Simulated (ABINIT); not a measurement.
# Excitons of AlN (F-43m) on ever denser meshes, part 3 of 3

Aim: the absorption spectrum of AlN (F-43m) with electron-hole interaction, and what each part of the kernel does.

ABINIT 10.8.3; PBE and many-body steps on it, plane waves. Known limits of the many-body steps: not at the basis limit; bindings not settled in the k mesh.

So far. Step 11 (k mesh (10×10×10)): The lowest state lies at 5.171 eV, 0.349 eV under the direct gap. Step 12 (Empty states on the mesh, 12×12×12 mesh, 16 bands): On this mesh the gap is 3.325 eV.

## 13. k mesh (12×12×12)

This step: Bethe-Salpeter equation on PBE with a scissors shift, plane waves, norm-conserving pseudopotentials.

run.abi

```
acell 3*1.0 Angstrom
rprim 
  -0.000000000000 2.183993559600 2.183993559600
  2.183993559600 -0.000000000000 2.183993559600
  2.183993559600 2.183993559600 -0.000000000000
ntypat 2
znucl 13 7
natom 2
typat 1 2
xred 
  0.000000000000 0.000000000000 0.000000000000
  0.750000000000 0.750000000000 0.750000000000
pp_dirpath "pseudos"
pseudos "Al.upf, N.upf"
ecut 36
ngkpt 12 12 12
nshiftk 1
shiftk 0 0 0
kptopt 1
chksymbreak 0
istwfk *1
occopt 1
irdwfk 1
optdriver 99
bs_calctype 1
mbpt_sciss 1.328 eV
bs_loband 2
nband 5
bs_exchange_term 1
bs_coulomb_term 21
bs_coupling 0
bs_algorithm 1
bs_freq_mesh 0 9 0.05 eV
zcut 0.1 eV
ecuteps 3
ecutwfn 18
inclvkb 2
mdf_epsinf 4.54
irdden 1
indata_prefix "in"
outdata_prefix "out"
tmpdata_prefix "tmp"
```

On the command line:

```console
$ OMP_NUM_THREADS=1 mpirun -n 4 abinit run.abi > log
```

Numbers of over 12 decimals in the logs are rounded to 6 here.

Output:

```text
.Version 10.8.3 of ABINIT. v10.8.2 released Aug 2026.

 Symmetries : space group F-4 3 m (#216); Bravais cF (face-center cubic)
[... echo of the input left out ...]
== DATASET  1 ==================================================================
-   mpi_nproc: 4, omp_nthreads: 1 (-1 if OMP is not activated)

--- !DatasetInfo
iteration_state: {dtset: 1, }
dimensions: {natom: 2, nkpt: 72, mband: 5, nsppol: 1, nspinor: 1, nspden: 1, mpw: 532, }
cutoff_energies: {ecut:  18.0, pawecutdg:  -1.0, }
[...]
Writing KS-RPA macroscopic dielectric function without local fields to file: out_RPA_NLF_MDF
 Writing GW-RPA macroscopic dielectric function without local fields to file: out_GW_NLF_MDF
 Writing EXC Macroscopic dielectric function to file: out_EXC_MDF

== END DATASET(S) ==============================================================
================================================================================

 -outvars: echo values of variables after computation  --------
           etotal      0.0000000000E+00
            nband           5
             nkpt          72
          spgroup         216
 [... the other variables as echoed above ...]

 Calculation completed.
```

The job ended after 8.6 min (4 MPI ranks of Arm Neoverse V2, shared host; peak memory 0.8 GiB; 34 min of CPU time).

Numbers from this step:

* direct gap of the transition levels: 5.520 eV
* transitions in the window: 5184
* first strong exciton (over a fiftieth of the strongest listed): 5.225 eV
* lowest state: 5.225 eV
* binding of the lowest state below the direct gap: 0.2946 eV
* Coulomb term of one mesh cell: 0.2727 eV

The binding is 1.1 times the screened Coulomb term of one mesh cell (0.27 eV), so it is not shown settled.

The lowest state lies at 5.225 eV, 0.295 eV under the direct gap.

The window of bands is narrower than in the first exciton run, so this row is not like for like with it.

## 14. Triplet (no exchange term)

run.abi, as its differences from that of step 13:

```diff
@@ -15,3 +15,3 @@
 ecut 36
-ngkpt 12 12 12
+ngkpt 6 6 6
 nshiftk 1
@@ -27,5 +27,5 @@
 bs_loband 2
-nband 5
-bs_exchange_term 1
-bs_coulomb_term 21
+nband 6
+bs_exchange_term 0
+bs_coulomb_term 11
 bs_coupling 0
@@ -37,4 +37,3 @@
 inclvkb 2
-mdf_epsinf 4.54
-irdden 1
+irdscr 1
 indata_prefix "in"
```

Output:

```text
.Version 10.8.3 of ABINIT. v10.8.2 released Aug 2026.

 Symmetries : space group F-4 3 m (#216); Bravais cF (face-center cubic)
[... echo of the input left out ...]
== DATASET  1 ==================================================================
-   mpi_nproc: 4, omp_nthreads: 1 (-1 if OMP is not activated)

--- !DatasetInfo
iteration_state: {dtset: 1, }
dimensions: {natom: 2, nkpt: 16, mband: 6, nsppol: 1, nspinor: 1, nspden: 1, mpw: 531, }
cutoff_energies: {ecut:  18.0, pawecutdg:  -1.0, }
[...]
Writing KS-RPA macroscopic dielectric function without local fields to file: out_RPA_NLF_MDF
 Writing GW-RPA macroscopic dielectric function without local fields to file: out_GW_NLF_MDF
 Writing EXC Macroscopic dielectric function to file: out_EXC_MDF

== END DATASET(S) ==============================================================
================================================================================

 -outvars: echo values of variables after computation  --------
           etotal      0.0000000000E+00
            nband           6
             nkpt          16
          spgroup         216
 [... the other variables as echoed above ...]

 Calculation completed.
```

Run time: 15 s. Hardware: 4 MPI ranks; peak memory 0.28 GiB.

The lowest triplet lies at 4.914 eV; without spin-orbit coupling triplets are dark, so no spectrum is read.

## 15. Window without empty bands

run.abi, as its differences from that of step 14:

```diff
@@ -27,4 +27,4 @@
 bs_loband 2
-nband 6
-bs_exchange_term 0
+nband 4
+bs_exchange_term 1
 bs_coulomb_term 11
@@ -33,3 +33,3 @@
 bs_freq_mesh 0 9 0.05 eV
-zcut 0.1 eV
+zcut 0.15 eV
 ecuteps 3
```

Output:

```text
.Version 10.8.3 of ABINIT. v10.8.2 released Aug 2026.

 Symmetries : space group F-4 3 m (#216); Bravais cF (face-center cubic)
================================================================================
 Values of the parameters that define the memory need of the present run
     intxc =       0    ionmov =       0      iscf =       7    lmnmax =       6
     lnmax =       6     mgfft =      24  mpssoang =       3    mqgrid =    3001
     natom =       2  nloc_mem =       1    nspden =       1   nspinor =       1
    nsppol =       1      nsym =      24    n1xccc =    2501    ntypat =       2
    occopt =       1   xclevel =       2
-    mband =           4        mffmem =           1         mkmem =           4
       mpw =         531          nfft =       13824          nkpt =          16
================================================================================
  Rough estimation (10% accuracy) of disk space for files :
================================================================================

--------------------------------------------------------------------------------
------------- Echo of variables that govern the present computation ------------
--------------------------------------------------------------------------------
 -outvars: echo values of preprocessed input variables --------
            acell      1.8897261259E+00  1.8897261259E+00  1.8897261259E+00 Bohr

     bs_algorithm           1
     bs_freq_mesh      0.00000000E+00  3.30743900E-01  1.83746611E-03 Hartree
        bs_loband           2
      chksymbreak           0
             ecut      1.80000000E+01 Hartree
          ecuteps      3.00000000E+00 Hartree
          ecutwfn      1.80000000E+01 Hartree
-          fftalg         312
           irdscr           1
[...]
- Al Generated using ONCVPSP code by D. R. Hamann
- 13.00000   3.00000  171031                  znucl, zion, pspdat
12 -101130 2 -1 1876                          pspcod,pspxc,lmax,lloc,mmax
     nproj     2     2     2
  pspatm : epsatm=    4.08140545
         --- l  ekb(1:nproj) -->
[...]
pspatm: atomic psp has been read  and splines computed

- N Generated using ONCVPSP code by D. R. Hamann
-  7.00000   5.00000  171031                  znucl, zion, pspdat
12 -101130 1 -1 1058                          pspcod,pspxc,lmax,lloc,mmax
     nproj     2     2     0
  pspatm : epsatm=    5.20977870
         --- l  ekb(1:nproj) -->
             0    7.494509    0.636305
             1   -4.293905   -1.006988
 pspatm: atomic psp has been read  and splines computed

   7.43294732E+01                                ecore*ucvol(ha*bohr**3)
--------------------------------------------------------------------------------

 ==== K-mesh for the wavefunctions ====
 Number of points in the irreducible wedge :    16
 Reduced coordinates and weights :

     1)     0.00000000E+00  0.00000000E+00  0.00000000E+00       0.00463
     2)     1.66666667E-01  0.00000000E+00  0.00000000E+00       0.03704
     3)     3.33333333E-01  0.00000000E+00  0.00000000E+00       0.03704
[...]
Together with 24 symmetry operations and time-reversal symmetry
 yields   216 points in the full Brillouin Zone.

 ==== Q-mesh for the screening function ====
 Number of points in the irreducible wedge :    16
 Reduced coordinates and weights :

[...]
15)    -3.33333333E-01  3.33333333E-01  1.66666667E-01       0.11111
    16)    -3.33333333E-01  5.00000000E-01  1.66666667E-01       0.05556

 Together with 24 symmetry operations and time-reversal symmetry
 yields   216 points in the full Brillouin Zone.

--- !ERROR
message: |
    BSp%nbnds cannot be smaller than homo
    while BSp%nbnds = 4 and Dtset%nelect =     8.00

--- !ERROR
message: |
    BSp%nbnds cannot be smaller than homo
    while BSp%nbnds = 4 and Dtset%nelect =     8.00

--- from the log ---
BSp%nbnds cannot be smaller than homo
    while BSp%nbnds = 4 and Dtset%nelect =     8.00
```

Run time: 1.5 s. Hardware: 4 MPI ranks; peak memory 0.06 GiB.

The run stopped with an error after 1.5 s.

The program's words: BSp%nbnds cannot be smaller than homo while BSp%nbnds = 4 and Dtset%nelect =     8.00

The fault put into this input: window without empty bands.

## 16. The runs together

Times are wall times on 4 MPI ranks of Arm Neoverse V2, shared host, good to a factor of about two.

| run | mesh | transitions | broadening (eV) | direct gap (eV) | lowest state (eV) | binding (eV) | mesh cell's term (eV) | tallest peak (eV) | height | time |
| --- | --- | --- | --- | --- | --- | --- | --- | --- | --- | --- |
| excitons | 6×6×6 | 1296 | 0.1 | 5.520 | 4.928 | 0.592 | 0.570 | 6.30 | 17.8 | 15 s |
| model screening | 6×6×6 | 648 | 0.1 | 5.520 | 4.956 | 0.564 | 0.545 | 6.35 | 14.8 | 4.4 s |
| k mesh (8×8×8) | 8×8×8 | 1536 | 0.1 | 5.520 | 5.090 | 0.430 | 0.409 | 7.45 | 11.2 | 23 s |
| k mesh (10×10×10) | 10×10×10 | 3000 | 0.1 | 5.520 | 5.171 | 0.349 | 0.327 | 6.95 | 9.31 | 2 min |
| k mesh (12×12×12) | 12×12×12 | 5184 | 0.1 | 5.520 | 5.225 | 0.295 | 0.273 | 7.60 | 8.36 | 8.6 min |
| triplet (no exchange term) | 6×6×6 | 1296 | 0.1 | 5.520 | 4.914 | 0.606 | 0.570 | - | - | 15 s |

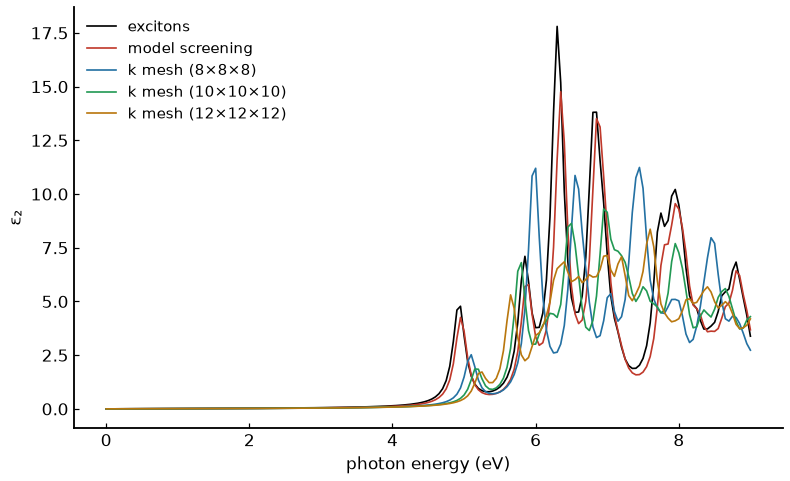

The spectra of the runs.

## 17. Outcome

```json
{
  "excitons": "lowest state 4.928 eV (not settled in the k mesh)",
  "model screening": "lowest state 4.956 eV (not settled in the k mesh)",
  "k mesh (8×8×8)": "lowest state 5.090 eV (not settled in the k mesh)",
  "k mesh (10×10×10)": "lowest state 5.171 eV (not settled in the k mesh)",
  "k mesh (12×12×12)": "lowest state 5.225 eV (not settled in the k mesh)",
  "triplet (no exchange term)": "lowest state 4.914 eV (not settled in the k mesh)"
}
```

**Reading.** On the 6×6×6 mesh the lowest exciton lies at 4.928 eV, 0.592 eV below the direct gap; one cell of the mesh carries a screened Coulomb term of 0.57 eV, so this binding is not shown settled. Between the two densest meshes the binding falls by 0.99 of the fall in the mesh cell's term (the screened Coulomb energy of a charge repeated on the supercell that the mesh stands for). The binding is still 1.1 times that term, so the mesh does not resolve the exciton and no limit can be drawn. Model screening, against «excitons (6×6×6)»: the lowest state moves by +0.028 eV (keys changed: nband, bs_coulomb_term, irdscr, mdf_epsinf and irdden). k mesh (8×8×8), against «model screening (6×6×6)»: the lowest state moves by +0.134 eV (keys changed: ngkpt). k mesh (10×10×10), against «k mesh (8×8×8)»: the lowest state moves by +0.081 eV (keys changed: ngkpt). k mesh (12×12×12), against «k mesh (10×10×10)»: the lowest state moves by +0.054 eV (keys changed: ngkpt). Triplet (no exchange term), against «excitons (6×6×6)»: the lowest state moves by −0.014 eV (keys changed: bs_exchange_term). Triplets are dark. A rigid shift treats all transitions alike. In the G0W0 table the openings from the upper filled bands to the empty bands at the same k run from +1.33 to +1.65 eV (median +1.35), where the shift is +1.33 eV, so peaks stand off by such differences. Lines within a few meV of each other can be one level split by numerical noise, or distinct levels. Screening is static and electronic alone, and only transitions inside the band window count.

[Paths, hosts, dates, memory and timing lines, banners, echoed tables and standing remarks are left out of the program output.]

[Logs are printed without paths, hosts, clocks, repeated set-up lines and the standing remarks that a program may print on its own settings, such as how far it seeks lower states.]

[Runs of the session that timed out or met a known fault of the program may be left out.]

[Hosts, paths, dates, database ids (printed as entryN), source tags and the programs' standing remarks are cut or masked in the printed files.]

[G0W0 gaps are taken among the corrected bands and points alone; a level outside them can change the order at an edge.]

[Where the unnamed code stands beside ABINIT at settings called matched, ABINIT's density can come from a denser mesh and the files from another edition; pairs whose starting gaps differed by over 0.03 eV were left out, so agreement reads better than it is.]
